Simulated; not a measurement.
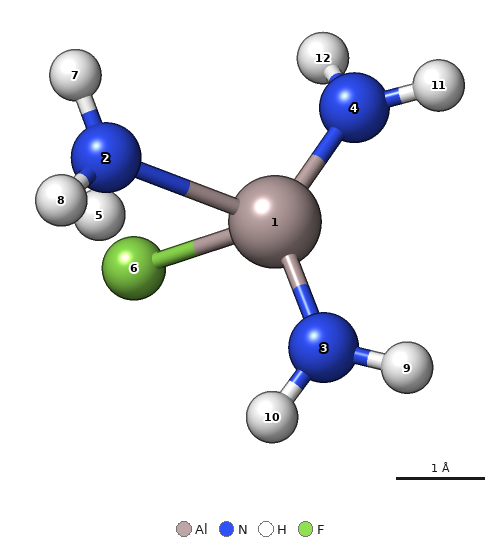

Figure 1. The starting structure (ball-and-stick view, seen at a tilt; atoms are numbered from 1 in the order of the input). Sticks mark near contacts. Bond lengths as drawn: Al–F 2.11 Å, Al–N 1.77 to 2.24 Å and H–N 1.01 Å.

# Geometry relaxation of AlN₃H₇F (part 1 of 2)

The run: geometry relaxation of AlN₃H₇F. Method and program: RKS PBE0-D4/def2-SVP.

The input holds or restrains some coordinates. Figures and captions count atoms from 1; the log counts them from 0 in places.

### Input file
```yaml
crystal:
  periodic: [false, false, false]
  atoms:
    - {symbol: Al, position_ang: [-0.402700, -0.144400, -0.158700]}
    - {symbol: N, position_ang: [1.639100, 0.511600, 0.479700]}
    - {symbol: N, position_ang: [-0.592000, -1.886300, 0.108800]}
    - {symbol: N, position_ang: [-1.076300, 0.918300, -1.406000]}
    - {symbol: H, position_ang: [0.627700, 0.822300, 1.296100]}
    - {symbol: F, position_ang: [-0.512100, 0.864600, 1.693300]}
    - {symbol: H, position_ang: [2.106600, 1.342200, 0.150500]}
    - {symbol: H, position_ang: [2.301700, -0.091000, 0.943500]}
    - {symbol: H, position_ang: [-1.074200, -2.539600, -0.489700]}
    - {symbol: H, position_ang: [-0.355400, -2.349700, 0.974300]}
    - {symbol: H, position_ang: [-1.452300, 0.639100, -2.299400]}
    - {symbol: H, position_ang: [-1.210100, 1.912800, -1.292200]}
basis:
  gaussian: {orbitals: def2-SVP}
hamiltonian: {xc: pbe0, dispersion: d4}
relax: {f_tol: 0.04, max_steps: 150, escape_saddle: false, constraints: [{distance: [0, 5]}, {distance: [1, 4]}, {distance: [0, 1]}, {distance: [4, 5]}]}
```

Run on 8 threads of Intel Xeon, 31 GiB of memory available, shared host.

Command:
```bash
dft run in.yaml --threads 8 --pin off --events-out ev --progress --plain --max-ram 19148MiB
```

### Log
```
Functional definition: PBE0
  name "PBE0"
  cite "Adamo & Barone, J. Chem. Phys. 110, 6158 (1999) doi:10.1063/1.478522"
  cite "Perdew, Burke & Ernzerhof, Phys. Rev. Lett. 77, 3865 (1996) doi:10.1103/PhysRevLett.77.3865"
  parent pbe
  parameter a = 0.25
  parameter kappa = 0.804
  parameter beta = 0.06672455060314922
  exchange = (1 - a)*pbe_x(kappa = kappa, mu = beta*pi^2/3) + a*exact_x
  correlation = pbe_c(beta = beta)
1166 factors; integrals over basis functions are off by at most 4.3e-4 eV
mean field evaluation 1: about -13867.6138 eV, gradient 8.8e1 eV
mean field evaluation 2: about -13856.1311 eV, gradient 1.1e2 eV
mean field evaluation 4: about -13882.4354 eV, gradient 5.2e0 eV
mean field evaluation 8: about -13882.4984 eV, gradient 2.4e-1 eV
mean field evaluation 16: about -13882.4985 eV, gradient 1.0e-5 eV
mean field -13882.49851503 eV, -510.1724105320 hartree, gradient 1.0e-5 eV, S^2 0.000000; 0 other end points of the search recorded, 0 dependent functions left out
the calculation of the forces begins
reference -13882.49854668 eV, -510.1724116949 hartree; 25, 25 occupied and 84, 84 virtual orbitals, 1166 factors
relax step   1: F+E_penalty+E_count = -13882.66954110 eV  Δ(F+E_penalty+E_count) = +0.000e0 eV  max|allowed force component| = 8.448e-1 eV/Å  Δτ_max = 0.0000 Å  (26 SCF iters, accepted)
  distance Al 0 - F 5 held at 2.111860 Å   reaction = +1.7208e0 eV/Å
  distance N 1 - H 4 held at 1.336403 Å   reaction = +2.0314e0 eV/Å
  distance Al 0 - N 1 held at 2.237596 Å   reaction = +1.9696e0 eV/Å
  distance H 4 - F 5 held at 1.207767 Å   reaction = +1.1381e-2 eV/Å
these checks for a lower state are left out or cut short: starts, cluster_reference, orbital_swaps, neighbouring_geometries, increment
1166 factors; integrals over basis functions are off by at most 4.2e-4 eV
mean field -13882.62179667 eV, -510.1769410485 hartree, gradient 2.0e-5 eV, S^2 0.000000; 0 other end points of the search recorded, 0 dependent functions left out
the calculation of the forces begins
reference -13882.62182850 eV, -510.1769422185 hartree; 25, 25 occupied and 84, 84 virtual orbitals, 1166 factors
relax step   2: F+E_penalty+E_count = -13882.79243994 eV  Δ(F+E_penalty+E_count) = -1.229e-1 eV  max|allowed force component| = 2.517e-1 eV/Å  Δτ_max = 0.1589 Å  (28 SCF iters, accepted)
  distance Al 0 - F 5 held at 2.111860 Å   reaction = +1.7647e0 eV/Å
  distance N 1 - H 4 held at 1.336403 Å   reaction = +1.7457e0 eV/Å
  distance Al 0 - N 1 held at 2.237596 Å   reaction = +1.7624e0 eV/Å
  distance H 4 - F 5 held at 1.207767 Å   reaction = -1.4488e-1 eV/Å
these checks for a lower state are left out or cut short: starts, cluster_reference, orbital_swaps, neighbouring_geometries, increment
1166 factors; integrals over basis functions are off by at most 4.1e-4 eV
mean field -13882.64284339 eV, -510.1777145015 hartree, gradient 1.5e-5 eV, S^2 0.000000; 0 other end points of the search recorded, 0 dependent functions left out
the calculation of the forces begins
reference -13882.64287519 eV, -510.1777156700 hartree; 25, 25 occupied and 84, 84 virtual orbitals, 1166 factors
relax step   3: F+E_penalty+E_count = -13882.81334530 eV  Δ(F+E_penalty+E_count) = -2.091e-2 eV  max|allowed force component| = 2.321e-1 eV/Å  Δτ_max = 0.0984 Å  (28 SCF iters, accepted)
  distance Al 0 - F 5 held at 2.111860 Å   reaction = +1.6971e0 eV/Å
  distance N 1 - H 4 held at 1.336403 Å   reaction = +1.5918e0 eV/Å
  distance Al 0 - N 1 held at 2.237596 Å   reaction = +1.8056e0 eV/Å
  distance H 4 - F 5 held at 1.207767 Å   reaction = -1.3520e-1 eV/Å
these checks for a lower state are left out or cut short: starts, cluster_reference, orbital_swaps, neighbouring_geometries, increment
1166 factors; integrals over basis functions are off by at most 3.8e-4 eV
mean field evaluation 32: about -13882.2687 eV, gradient 1.0e1 eV
mean field -13882.67549822 eV, -510.1789145443 hartree, gradient 9.3e-6 eV, S^2 0.000000; 0 other end points of the search recorded, 0 dependent functions left out
the calculation of the forces begins
reference -13882.67553000 eV, -510.1789157121 hartree; 25, 25 occupied and 84, 84 virtual orbitals, 1166 factors
relax step   4: F+E_penalty+E_count = -13882.84599093 eV  Δ(F+E_penalty+E_count) = -3.265e-2 eV  max|allowed force component| = 1.713e-1 eV/Å  Δτ_max = 0.2000 Å  (28 SCF iters, accepted)
  distance Al 0 - F 5 held at 2.111860 Å   reaction = +1.6170e0 eV/Å
  distance N 1 - H 4 held at 1.336403 Å   reaction = +1.6918e0 eV/Å
  distance Al 0 - N 1 held at 2.237596 Å   reaction = +1.9560e0 eV/Å
  distance H 4 - F 5 held at 1.207767 Å   reaction = -5.6433e-2 eV/Å
these checks for a lower state are left out or cut short: starts, cluster_reference, orbital_swaps, neighbouring_geometries, increment
1166 factors; integrals over basis functions are off by at most 4.3e-4 eV
mean field -13882.69855554 eV, -510.1797618849 hartree, gradient 1.0e-5 eV, S^2 0.000000; 0 other end points of the search recorded, 0 dependent functions left out
the calculation of the forces begins
reference -13882.69858750 eV, -510.1797630597 hartree; 25, 25 occupied and 84, 84 virtual orbitals, 1166 factors
relax step   5: F+E_penalty+E_count = -13882.86895350 eV  Δ(F+E_penalty+E_count) = -2.296e-2 eV  max|allowed force component| = 1.795e-1 eV/Å  Δτ_max = 0.2000 Å  (27 SCF iters, accepted)
  distance Al 0 - F 5 held at 2.111860 Å   reaction = +1.6711e0 eV/Å
  distance N 1 - H 4 held at 1.336403 Å   reaction = +1.6543e0 eV/Å
  distance Al 0 - N 1 held at 2.237596 Å   reaction = +1.9994e0 eV/Å
  distance H 4 - F 5 held at 1.207767 Å   reaction = -3.9980e-2 eV/Å
these checks for a lower state are left out or cut short: starts, cluster_reference, orbital_swaps, neighbouring_geometries, increment
1166 factors; integrals over basis functions are off by at most 4.1e-4 eV
mean field -13882.70220232 eV, -510.1798959018 hartree, gradient 1.0e-5 eV, S^2 0.000000; 0 other end points of the search recorded, 0 dependent functions left out
the calculation of the forces begins
reference -13882.70223424 eV, -510.1798970748 hartree; 25, 25 occupied and 84, 84 virtual orbitals, 1166 factors
relax step   6: F+E_penalty+E_count = -13882.87276250 eV  Δ(F+E_penalty+E_count) = -3.809e-3 eV  max|allowed force component| = 3.936e-2 eV/Å  Δτ_max = 0.0868 Å  (28 SCF iters, accepted)
  distance Al 0 - F 5 held at 2.111860 Å   reaction = +1.6426e0 eV/Å
  distance N 1 - H 4 held at 1.336403 Å   reaction = +1.6847e0 eV/Å
  distance Al 0 - N 1 held at 2.237596 Å   reaction = +2.0075e0 eV/Å
  distance H 4 - F 5 held at 1.207767 Å   reaction = -4.4238e-2 eV/Å
these checks for a lower state are left out or cut short: starts, cluster_reference, orbital_swaps, neighbouring_geometries, increment
1166 factors; integrals over basis functions are off by at most 4.1e-4 eV
mean field -13882.70261326 eV, -510.1799110035 hartree, gradient 1.0e-5 eV, S^2 0.000000; 0 other end points of the search recorded, 0 dependent functions left out
the calculation of the forces begins
reference -13882.70264516 eV, -510.1799121760 hartree; 25, 25 occupied and 84, 84 virtual orbitals, 1166 factors
relax step   7: F+E_penalty+E_count = -13882.87299574 eV  Δ(F+E_penalty+E_count) = -2.332e-4 eV  max|allowed force component| = 2.139e-1 eV/Å  Δτ_max = 0.0803 Å  (28 SCF iters, accepted)
  distance Al 0 - F 5 held at 2.111860 Å   reaction = +1.6611e0 eV/Å
  distance N 1 - H 4 held at 1.336403 Å   reaction = +1.6438e0 eV/Å
  distance Al 0 - N 1 held at 2.237596 Å   reaction = +1.9578e0 eV/Å
  distance H 4 - F 5 held at 1.207767 Å   reaction = -4.1663e-2 eV/Å
these checks for a lower state are left out or cut short: starts, cluster_reference, orbital_swaps, neighbouring_geometries, increment
1166 factors; integrals over basis functions are off by at most 4.1e-4 eV
mean field evaluation 64: about -13882.7046 eV, gradient 1.7e-4 eV
mean field -13882.70463001 eV, -510.1799851179 hartree, gradient 9.7e-6 eV, S^2 0.000000; 0 other end points of the search recorded, 0 dependent functions left out
the calculation of the forces begins
reference -13882.70466186 eV, -510.1799862883 hartree; 25, 25 occupied and 84, 84 virtual orbitals, 1166 factors
relax step   8: F+E_penalty+E_count = -13882.87515570 eV  Δ(F+E_penalty+E_count) = -2.160e-3 eV  max|allowed force component| = 1.359e-2 eV/Å  Δτ_max = 0.0338 Å  (29 SCF iters, accepted)
```

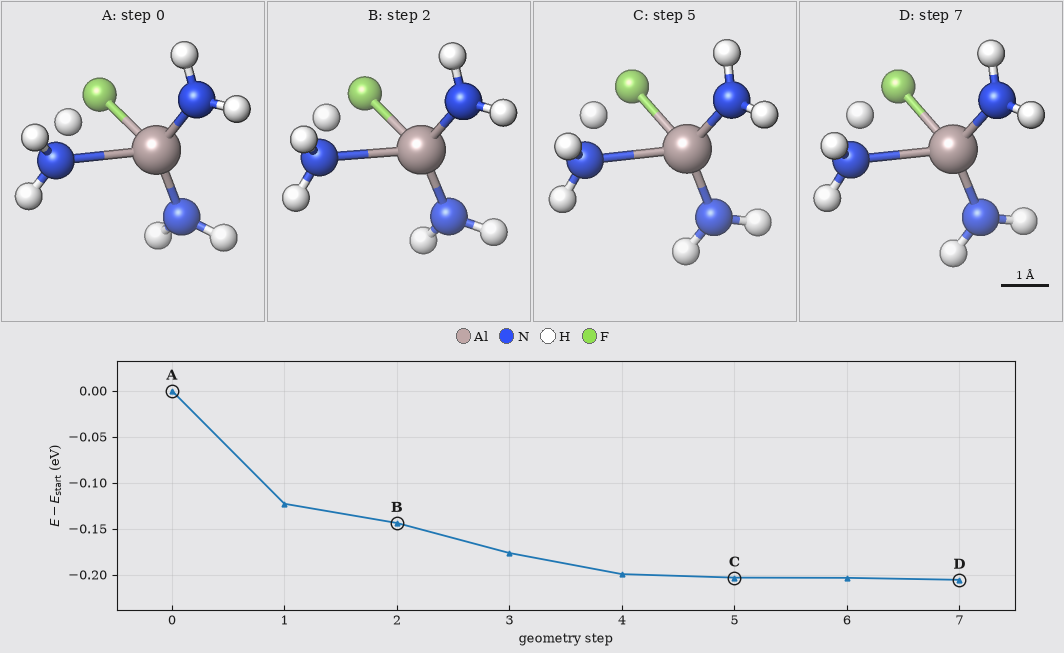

Figure 2. Frames of the restrained relaxation (ball-and-stick view, seen at a tilt) above the curves, on which the letters mark them (the first geometry is step 0 here and step 1 in the log).

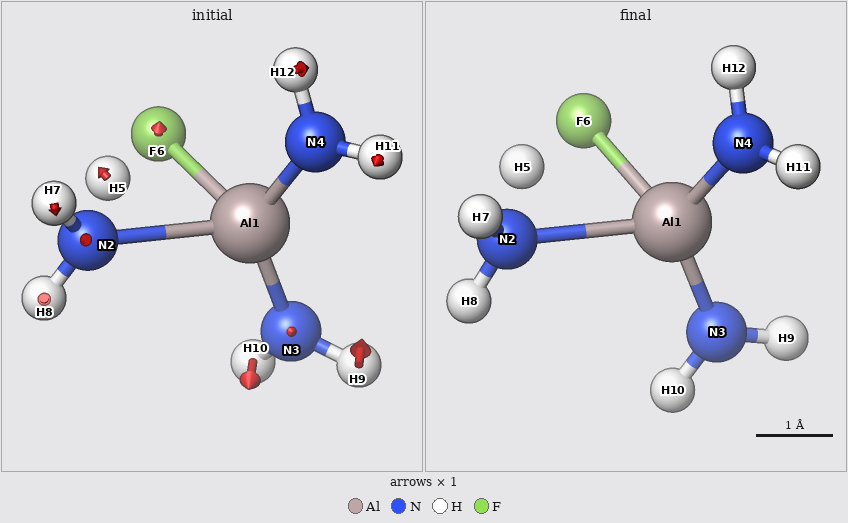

Figure 3. Before (left) and after (right) the restrained relaxation, at one scale (ball-and-stick view, seen at a tilt). The red arrows give the displacements, at true length. The energy falls by 0.206 eV in 7 geometry steps. The largest force component goes from 0.84 to 0.014 eV/Å. The atom that moves furthest after the best rigid fit is H10 (0.69 Å). Largest moves by element: H 0.69 Å, F 0.22 Å, N 0.16 Å, Al 0.03 Å. Among the contacts that change: N2–H7 1.008 → 1.016 Å, Al1–N3 1.772 → 1.768 Å. Among the angles that change: N3–Al1–F6 109.4° → 118.0°, Al1–N2–H7 124.8° → 118.6°, N2–Al1–N4 111.8° → 118.0°. (Atoms are counted from 1 in the order of the input.)

Cost: the PBE0-D4/def2-SVP run behind this (12 atoms in its input) took 4.7 s of wall time on 8 threads of Intel Xeon 6975P-C. The machine was shared, so the time is rough. The program was a development build.
